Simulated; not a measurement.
**Molecular dynamics, with input and output: C8H14 (part 1 of 4)**

System: C8H14, SMILES C1CC2CCC1CC2.
Method: RKS r2SCAN-d3bj/def2-SVP.

The geometry comes from this level: PBE0-D4/def2-TZVP. Figures and captions count atoms from 1; the log counts them from 0 in places.

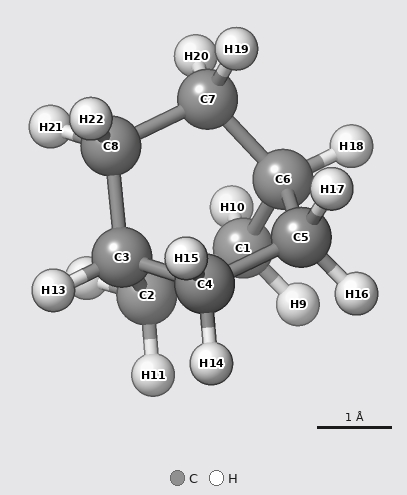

The input geometry (ball-and-stick view, seen at a tilt; atoms are numbered from 1 in the order of the input). Bond lengths as drawn: C–C 1.53 to 1.54 Å and C–H 1.09 Å.

### Input
```yaml
crystal:
  periodic: [false, false, false]
  atoms:
    - {symbol: C, position_ang: [-0.518679, -0.954695, -1.217843]}
    - {symbol: C, position_ang: [0.613282, 0.053751, -1.511489]}
    - {symbol: C, position_ang: [0.945671, 0.838184, -0.243929]}
    - {symbol: C, position_ang: [-0.299322, 1.588553, 0.224565]}
    - {symbol: C, position_ang: [-1.435218, 0.583152, 0.513433]}
    - {symbol: C, position_ang: [-0.945668, -0.838198, 0.243879]}
    - {symbol: C, position_ang: [0.251909, -1.137005, 1.143365]}
    - {symbol: C, position_ang: [1.388033, -0.133769, 0.847940]}
    - {symbol: H, position_ang: [-1.380005, -0.770353, -1.866584]}
    - {symbol: H, position_ang: [-0.189175, -1.977653, -1.422201]}
    - {symbol: H, position_ang: [0.318339, 0.747583, -2.304196]}
    - {symbol: H, position_ang: [1.509455, -0.462442, -1.868067]}
    - {symbol: H, position_ang: [1.749687, 1.550820, -0.451303]}
    - {symbol: H, position_ang: [-0.603538, 2.307399, -0.541879]}
    - {symbol: H, position_ang: [-0.060253, 2.170859, 1.119296]}
    - {symbol: H, position_ang: [-2.307890, 0.794138, -0.111627]}
    - {symbol: H, position_ang: [-1.769841, 0.664224, 1.551790]}
    - {symbol: H, position_ang: [-1.749684, -1.550835, 0.451248]}
    - {symbol: H, position_ang: [-0.054517, -1.077853, 2.191880]}
    - {symbol: H, position_ang: [0.588508, -2.164259, 0.975515]}
    - {symbol: H, position_ang: [2.293494, -0.657063, 0.526890]}
    - {symbol: H, position_ang: [1.655424, 0.425455, 1.749328]}
basis:
  gaussian: {orbitals: def2-SVP}
hamiltonian: {xc: {name: r2SCAN}, dispersion: d3bj}
md: {timestep: 0.5 fs, n_steps: 30, ensemble: nve, temperature: 1000, initial_velocities: maxwell_boltzmann, seed: 223}
```

Command:
```bash
dft run in.yaml --threads 2 --pin off --events-out ev --progress --plain --max-ram 22528MiB --backend cuda --devices 0, --max-vram 18GiB
```

### Log
```
Warning: the engine holds no damping parameters fitted to this dispersion correction and functional, so the run takes those fitted to r2scan beside the three-body term, which d3bj leaves out (hamiltonian.dispersion, under Limitations)
Functional definition: r2SCAN
  name "r2SCAN"
  cite "Furness, Kaplan, Ning, Perdew & Sun, J. Phys. Chem. Lett. 11, 8208 (2020) doi:10.1021/acs.jpclett.0c02405"
  cite "Furness, Kaplan, Ning, Perdew & Sun, J. Phys. Chem. Lett. 11, 9248 (2020) doi:10.1021/acs.jpclett.0c03077"
  parent r2scan
  parameter k0 = 0.174
  parameter k1 = 0.065
  parameter a1 = 4.9479
  exchange = r2scan_x(k0 = k0, k1 = k1, a1 = a1)
  correlation = r2scan_c
2076 factors; their error is unknown
mean field evaluation 1: about -8498.2356 eV, gradient 7.6e1 eV
mean field evaluation 2: about -8476.5594 eV, gradient 1.2e2 eV
mean field evaluation 4: about -8513.6274 eV, gradient 3.2e0 eV
mean field evaluation 8: about -8513.6681 eV, gradient 2.3e-1 eV
mean field evaluation 16: about -8513.5449 eV, gradient 2.5e-4 eV
mean field -8513.54493593 eV, -312.8670057075 hartree, gradient 1.2e-5 eV, S^2 0.000000; 0 other end points of the search recorded, 0 dependent functions left out
the calculation of the forces begins
reference -8513.54494798 eV, -312.8670061504 hartree; 31, 31 occupied and 151, 151 virtual orbitals, 2076 factors
md step     0: t =     0.00 fs  T =  1000.0 K  F+E_penalty+E_count = -8513.73169505 eV  E_kin = 2.585200 eV  conserved = -8511.14649507 eV  (29 SCF iters)
these checks for a lower state are left out or cut short: starts, cluster_reference, orbital_swaps, neighbouring_geometries, increment
2076 factors; their error is unknown
mean field -8513.47285527 eV, -312.8643567921 hartree, gradient 2.7e-5 eV, S^2 0.000000; 0 other end points of the search recorded, 0 dependent functions left out
the calculation of the forces begins
reference -8513.47286732 eV, -312.8643572350 hartree; 31, 31 occupied and 151, 151 virtual orbitals, 2076 factors
md step     1: t =     0.50 fs  T =   972.4 K  F+E_penalty+E_count = -8513.65956372 eV  E_kin = 2.513919 eV  conserved = -8511.14564454 eV  (29 SCF iters)
[... from here on the SCF iterations and repeated set-up lines of each step are left out, up to the last step ...]
md step     2: t =     1.00 fs  T =   894.9 K  F+E_penalty+E_count = -8513.45549537 eV  E_kin = 2.313522 eV  conserved = -8511.14197344 eV  (30 SCF iters)
md step     3: t =     1.50 fs  T =   789.9 K  F+E_penalty+E_count = -8513.17872875 eV  E_kin = 2.042152 eV  conserved = -8511.13657656 eV  (30 SCF iters)
md step     4: t =     2.00 fs  T =   688.9 K  F+E_penalty+E_count = -8512.91312915 eV  E_kin = 1.780979 eV  conserved = -8511.13214993 eV  (30 SCF iters)
md step     5: t =     2.50 fs  T =   617.0 K  F+E_penalty+E_count = -8512.72640445 eV  E_kin = 1.595174 eV  conserved = -8511.13123017 eV  (30 SCF iters)
md step     6: t =     3.00 fs  T =   580.3 K  F+E_penalty+E_count = -8512.63374081 eV  E_kin = 1.500230 eV  conserved = -8511.13351082 eV  (30 SCF iters)
md step     7: t =     3.50 fs  T =   566.8 K  F+E_penalty+E_count = -8512.60158385 eV  E_kin = 1.465207 eV  conserved = -8511.13637711 eV  (30 SCF iters)
md step     8: t =     4.00 fs  T =   559.6 K  F+E_penalty+E_count = -8512.58446609 eV  E_kin = 1.446576 eV  conserved = -8511.13788963 eV  (31 SCF iters)
md step     9: t =     4.50 fs  T =   548.0 K  F+E_penalty+E_count = -8512.55460696 eV  E_kin = 1.416613 eV  conserved = -8511.13799346 eV  (30 SCF iters)
md step    10: t =     5.00 fs  T =   529.1 K  F+E_penalty+E_count = -8512.50531898 eV  E_kin = 1.367748 eV  conserved = -8511.13757087 eV  (30 SCF iters)
md step    11: t =     5.50 fs  T =   503.7 K  F+E_penalty+E_count = -8512.43955714 eV  E_kin = 1.302203 eV  conserved = -8511.13735459 eV  (30 SCF iters)
md step    12: t =     6.00 fs  T =   472.6 K  F+E_penalty+E_count = -8512.35939053 eV  E_kin = 1.221880 eV  conserved = -8511.13751089 eV  (30 SCF iters)
md step    13: t =     6.50 fs  T =   435.5 K  F+E_penalty+E_count = -8512.26343183 eV  E_kin = 1.125786 eV  conserved = -8511.13764633 eV  (30 SCF iters)
md step    14: t =     7.00 fs  T =   392.8 K  F+E_penalty+E_count = -8512.15249783 eV  E_kin = 1.015462 eV  conserved = -8511.13703599 eV  (31 SCF iters)
md step    15: t =     7.50 fs  T =   349.9 K  F+E_penalty+E_count = -8512.03981339 eV  E_kin = 0.904685 eV  conserved = -8511.13512887 eV  (31 SCF iters)
md step    16: t =     8.00 fs  T =   319.4 K  F+E_penalty+E_count = -8511.95791100 eV  E_kin = 0.825642 eV  conserved = -8511.13226915 eV  (31 SCF iters)
md step    17: t =     8.50 fs  T =   317.9 K  F+E_penalty+E_count = -8511.95191447 eV  E_kin = 0.821887 eV  conserved = -8511.13002744 eV  (31 SCF iters)
md step    18: t =     9.00 fs  T =   357.9 K  F+E_penalty+E_count = -8512.05562907 eV  E_kin = 0.925339 eV  conserved = -8511.13029046 eV  (31 SCF iters)
md step    19: t =     9.50 fs  T =   437.4 K  F+E_penalty+E_count = -8512.26427460 eV  E_kin = 1.130700 eV  conserved = -8511.13357421 eV  (50 SCF iters)
md step    20: t =    10.00 fs  T =   537.3 K  F+E_penalty+E_count = -8512.52743538 eV  E_kin = 1.388977 eV  conserved = -8511.13845842 eV  (30 SCF iters)
md step    21: t =    10.50 fs  T =   629.4 K  F+E_penalty+E_count = -8512.77001232 eV  E_kin = 1.627212 eV  conserved = -8511.14280008 eV  (30 SCF iters)
md step    22: t =    11.00 fs  T =   688.3 K  F+E_penalty+E_count = -8512.92451533 eV  E_kin = 1.779399 eV  conserved = -8511.14511634 eV  (30 SCF iters)
md step    23: t =    11.50 fs  T =   700.1 K  F+E_penalty+E_count = -8512.95474358 eV  E_kin = 1.809899 eV  conserved = -8511.14484503 eV  (30 SCF iters)
md step    24: t =    12.00 fs  T =   666.7 K  F+E_penalty+E_count = -8512.86557193 eV  E_kin = 1.723555 eV  conserved = -8511.14201741 eV  (30 SCF iters)
md step    25: t =    12.50 fs  T =   605.1 K  F+E_penalty+E_count = -8512.70189341 eV  E_kin = 1.564430 eV  conserved = -8511.13746362 eV  (30 SCF iters)
md step    26: t =    13.00 fs  T =   541.9 K  F+E_penalty+E_count = -8512.53425330 eV  E_kin = 1.401048 eV  conserved = -8511.13320537 eV  (30 SCF iters)
md step    27: t =    13.50 fs  T =   501.3 K  F+E_penalty+E_count = -8512.42749087 eV  E_kin = 1.295907 eV  conserved = -8511.13158428 eV  (30 SCF iters)
md step    28: t =    14.00 fs  T =   492.7 K  F+E_penalty+E_count = -8512.40674320 eV  E_kin = 1.273678 eV  conserved = -8511.13306540 eV  (30 SCF iters)
md step    29: t =    14.50 fs  T =   508.6 K  F+E_penalty+E_count = -8512.45053669 eV  E_kin = 1.314751 eV  conserved = -8511.13578604 eV  (30 SCF iters)
these checks for a lower state are left out or cut short: starts, cluster_reference, orbital_swaps, neighbouring_geometries, increment
2076 factors; their error is unknown
mean field evaluation 256: about -8512.3325 eV, gradient 1.2e-5 eV
mean field -8512.33245319 eV, -312.8224477885 hartree, gradient 1.2e-5 eV, S^2 0.000000; 0 other end points of the search recorded, 0 dependent functions left out
the calculation of the forces begins
reference -8512.33246550 eV, -312.8224482409 hartree; 31, 31 occupied and 151, 151 virtual orbitals, 2076 factors
2076 factors; their error is unknown
mean field -8512.33245319 eV, -312.8224477885 hartree, gradient 1.2e-5 eV, S^2 0.000000; 1 other end points of the search recorded, 0 dependent functions left out
the calculation of the forces begins
reference -8512.33246550 eV, -312.8224482409 hartree; 31, 31 occupied and 151, 151 virtual orbitals, 2076 factors
md step    30: t =    15.00 fs  T =   533.4 K  F+E_penalty+E_count = -8512.51668677 eV  E_kin = 1.378953 eV  conserved = -8511.13773340 eV  (48 SCF iters)
```

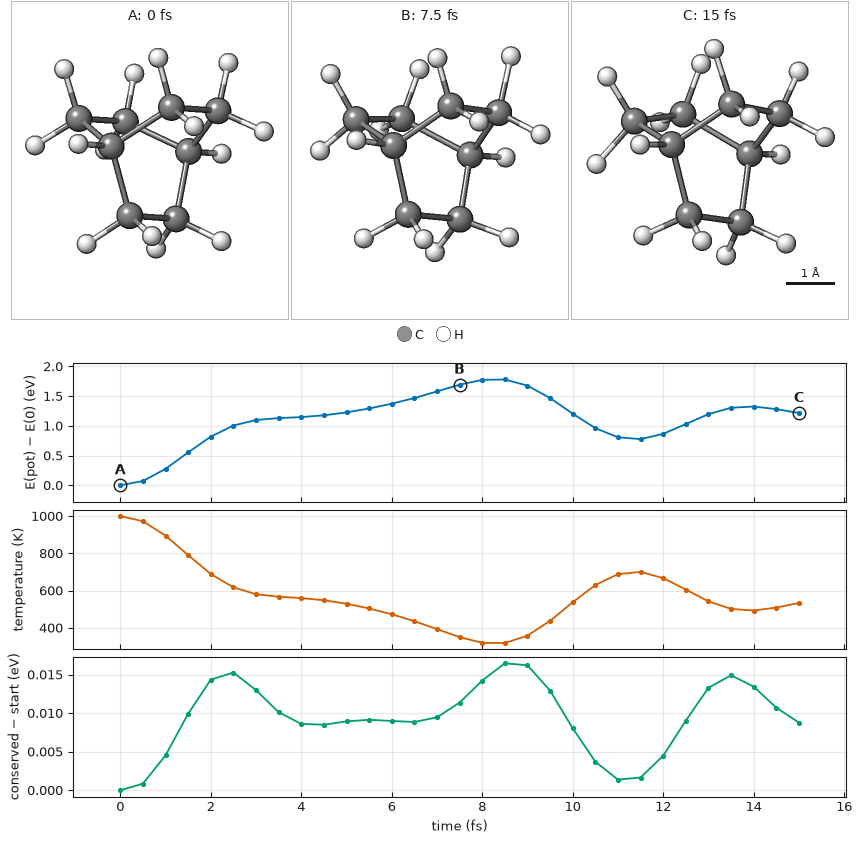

Frames of the molecular dynamics (ball-and-stick, seen at a tilt) above the curves, on which the letters mark them. The trajectory kept here has 31 frames over 15 fs. The temperature starts at 1000 K, ranges from 318 to 1000 K and averages 512 K over the second half. The potential energy ends 1.215 eV above its first value. The conserved quantity stays within 0.016 eV. After an unweighted best fit of the last frame on the first, the root-mean-square displacement is 0.26 Å, and H20 has moved furthest (0.54 Å).

```
Total energy: -8512.51669908 eV, -312.8292187000 hartree
Atom 0 at    -0.604248    -0.944616    -1.315629 Å, force     0.807812    -0.229091     0.896634 eV/Å
Atom 1 at     0.626206     0.039791    -1.486686 Å, force     0.124595    -0.641937    -0.649462 eV/Å
Atom 2 at     0.935141     0.850947    -0.209089 Å, force     1.043181     1.622842    -0.887174 eV/Å
Atom 3 at    -0.317328     1.571817     0.314544 Å, force     1.134857     2.012689     1.531427 eV/Å
Atom 4 at    -1.464259     0.570842     0.446480 Å, force    -0.600980    -1.085245    -1.389797 eV/Å
Atom 5 at    -0.974954    -0.912305     0.202708 Å, force     1.496720     1.516235     0.026856 eV/Å
Atom 6 at     0.297500    -1.047541     1.252991 Å, force    -1.116561     0.781136    -0.746566 eV/Å
Atom 7 at     1.484049    -0.164929     0.799704 Å, force     1.349997    -0.185561    -1.636543 eV/Å
Atom 8 at    -1.458066    -0.687382    -1.972271 Å, force    -0.025743     0.293552     0.410669 eV/Å
Atom 9 at    -0.381230    -1.991522    -1.605040 Å, force     0.429016     0.230648    -0.062961 eV/Å
Atom 10 at     0.534457     0.719437    -2.376845 Å, force    -0.068060    -0.535962     0.462638 eV/Å
Atom 11 at     1.534411    -0.614630    -1.608722 Å, force    -0.536151     0.610042    -0.492245 eV/Å
Atom 12 at     1.736862     1.689020    -0.512841 Å, force    -1.332162    -1.761839     0.763255 eV/Å
Atom 13 at    -0.514721     2.466008    -0.363062 Å, force    -0.209619    -0.993823     0.562046 eV/Å
Atom 14 at    -0.010472     2.105869     1.365689 Å, force    -0.817297    -1.250449    -2.091499 eV/Å
Atom 15 at    -2.317475     0.783489    -0.241055 Å, force     0.546827    -0.001887    -0.218264 eV/Å
Atom 16 at    -1.979857     0.576404     1.367697 Å, force    -0.381054     0.337185     1.907308 eV/Å
Atom 17 at    -1.745521    -1.646867     0.448719 Å, force    -0.228118    -0.079720     0.150429 eV/Å
Atom 18 at    -0.141932    -0.560273     2.159080 Å, force     0.377260    -0.517396    -0.137961 eV/Å
Atom 19 at     0.635581    -2.056260     1.529292 Å, force    -0.302439    -0.202435    -0.197338 eV/Å
Atom 20 at     2.303942    -0.705773     0.115647 Å, force    -1.414038     0.479475     1.940901 eV/Å
Atom 21 at     2.017323     0.351076     1.633011 Å, force    -0.278042    -0.398458    -0.142352 eV/Å
Dipole moment:    -0.054201    -0.012658     0.010980 e Å
```

### Trajectory as extended XYZ (Å, eV, eV/Å), 31 frames, from step=0 to step=30
```
22
Properties=species:S:1:pos:R:3:forces:R:3 step=0 time_fs=0.0 energy=-8513.73170 temperature=1000.0
C    -0.5187   -0.9547   -1.2178    0.0561   0.0711   0.0423
C     0.6133    0.0538   -1.5115   -0.0601  -0.0331   0.0726
C     0.9457    0.8382   -0.2439   -0.0101  -0.0090   0.0026
C    -0.2993    1.5886    0.2246   -0.0220  -0.0976  -0.0009
C    -1.4352    0.5832    0.5134    0.0952   0.0059  -0.0302
C    -0.9457   -0.8382    0.2439    0.0101   0.0089  -0.0026
C     0.2519   -1.1370    1.1434    0.0239   0.0784  -0.0573
C     1.3880   -0.1338    0.8479   -0.0932  -0.0246  -0.0265
H    -1.3800   -0.7704   -1.8666   -0.2568   0.0342  -0.1851
H    -0.1892   -1.9777   -1.4222    0.0760  -0.3033  -0.0608
H     0.3183    0.7476   -2.3042   -0.0658   0.2060  -0.2338
H     1.5095   -0.4624   -1.8681    0.2671  -0.1323  -0.1120
H     1.7497    1.5508   -0.4513    0.2391   0.2119  -0.0617
H    -0.6035    2.3074   -0.5419   -0.0737   0.2219  -0.2161
H    -0.0603    2.1709    1.1193    0.0783   0.1837   0.2482
H    -2.3079    0.7941   -0.1116   -0.2655   0.0508  -0.1685
H    -1.7698    0.6642    1.5518   -0.1151   0.0145   0.2965
H    -1.7497   -1.5508    0.4512   -0.2391  -0.2119   0.0617
H    -0.0545   -1.0779    2.1919   -0.0974  -0.0016   0.3032
H     0.5885   -2.1643    0.9755    0.0825  -0.3053  -0.0367
H     2.2935   -0.6571    0.5269    0.2744  -0.1355  -0.0883
H     1.6554    0.4255    1.7493    0.0960   0.1670   0.2535
22
Properties=species:S:1:pos:R:3:forces:R:3 step=1 time_fs=0.5 energy=-8513.65956 temperature=972.4
C    -0.5254   -0.9557   -1.2182    0.2853   0.3475   0.0030
C     0.6158    0.0545   -1.5076   -0.0849  -0.1066  -0.2591
C     0.9381    0.8363   -0.2427    0.8520   0.4686  -0.0852
C    -0.2980    1.5865    0.2250   -0.0381   0.4134   0.7161
C    -1.4376    0.5829    0.5143    0.6336  -0.1140  -1.4658
C    -0.9492   -0.8418    0.2367    0.4407   0.2568   0.2644
C     0.2592   -1.1357    1.1450   -0.4894   0.5092   0.1395
C     1.3907   -0.1297    0.8457    0.3616  -0.6346  -0.1445
H    -1.3931   -0.7721   -1.8531   -0.2796   0.0690  -0.3314
H    -0.1825   -1.9657   -1.4283    0.0696  -0.5446  -0.0953
H     0.3317    0.7479   -2.3119   -0.0543   0.1087  -0.0942
H     1.5193   -0.4656   -1.8624    0.0572  -0.0468  -0.0023
H     1.7715    1.5512   -0.4365   -0.3089  -0.1391  -0.0442
H    -0.6219    2.3061   -0.5380    0.0771   0.1857  -0.1067
H    -0.0555    2.1738    1.1505   -0.0970  -0.2322  -0.5256
H    -2.2957    0.8117   -0.1245   -0.3156  -0.0256  -0.1262
H    -1.7557    0.6708    1.5165   -0.6036   0.0725   1.6595
H    -1.7486   -1.5451    0.4398   -0.4685  -0.4647   0.1721
H    -0.0619   -1.0570    2.1914   -0.0597   0.0031   0.2221
H     0.5902   -2.1589    1.0119    0.1971  -0.6169  -0.1606
H     2.2998   -0.6880    0.5220   -0.2237   0.3151   0.0089
H     1.6792    0.4234    1.7442    0.0490   0.1756   0.2556
```

The run behind this (22 atoms in its input) needed 63 s on one NVIDIA H100 GPU, with 2 threads of AMD EPYC 7R13. The host and GPU were shared with other jobs. The program was a development build.
